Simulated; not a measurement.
# AlP: how the Seebeck coefficient falls with doping

AlP in the cubic space group F4̄3m; a = 5.451 Å. Bands from the unnamed code (PBEsol and spin–orbit coupling, 16 × 16 × 16 k-points) were interpolated to a fine mesh. Transport follows from them with one relaxation time τ for all states and with bands that stay as they are when carriers are added. The cell is the measured one.

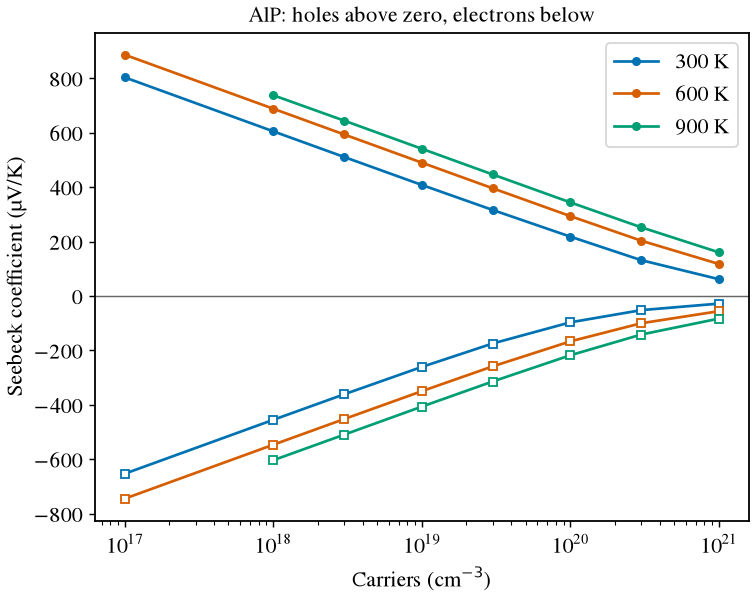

At 300 K and 10²⁰ carriers per cm³, S is 218 µV/K for holes and −97 µV/K for electrons. The density-of-states masses at 300 K, all valleys counted, are 1.6 m_e for holes and 0.75 m_e for electrons; the heavier side has the larger |S|. Between 10¹⁸ and 10¹⁹ cm⁻³ |S| of electrons falls by 194 µV/K, close to (k_B/e) ln 10 = 198 µV/K, the step per tenfold doping when carriers are few enough for Boltzmann statistics. From 10²⁰ to 10²¹ cm⁻³ |S| of electrons falls by only 69 µV/K; at the heavier doping the Fermi level lies 0.41 eV inside the band. Heating from 300 to 900 K raises |S| at every doping shown. Hot, lightly doped points are missing where electrons and holes conduct together: their S depends on the gap, and PBEsol tends to make it too small.

Unless a measurement is named, the values are calculated.

Measured cost of this study's runs, whether or not they are used above (AlP, 2 atoms), all on 4 threads of Arm Neoverse V2, shared host:

| program | run | level | k-mesh | cutoff | dense mesh | runs | wall time |
| --- | --- | --- | --- | --- | --- | --- | --- |
| unnamed code | SCF | PBEsol | 6×6×6 | 420 eV | – | 1 | 0.78 s |
| unnamed code | SCF | PBEsol | 8×8×8 | 420 eV | – | 1 | 0.48 s |
| unnamed code | SCF, dense-mesh levels and bands, from a saved state | PBEsol | 8×8×8 | 420 eV | 20×20×20 | 1 | 2.1 s |
| unnamed code | SCF and states at listed k-points, from a saved state | PBEsol | 8×8×8 | 420 eV | – | 1 | 1.1 s |
| BoltzTraP2 | BoltzTraP2 interpolation and integration | PBEsol | – | – | 20×20×20 | 1 | 6.1 s |
| unnamed code | SCF and states at listed k-points | PBEsol | 8×8×8 | 420 eV | – | 4 | 0.94 to 1.1 s each |
| unnamed code | relaxation of atoms and states at listed k-points | PBEsol | 8×8×8 | 420 eV | – | 2 | 2.3 to 2.4 s each |
| unnamed code | DFPT phonons | PBEsol | 8×8×8 | 420 eV | – | 1 | 6.3 s |
| unnamed code | SCF | PBEsol, spin-orbit | 8×8×8 | 420 eV | – | 1 | 1.4 s |
| unnamed code | SCF, dense-mesh levels and bands, from a saved state | PBEsol, spin-orbit | 8×8×8 | 420 eV | 16×16×16 | 1 | 7.2 s |
| unnamed code | SCF and states at listed k-points, from a saved state | PBEsol, spin-orbit | 8×8×8 | 420 eV | – | 1 | 4.8 s |
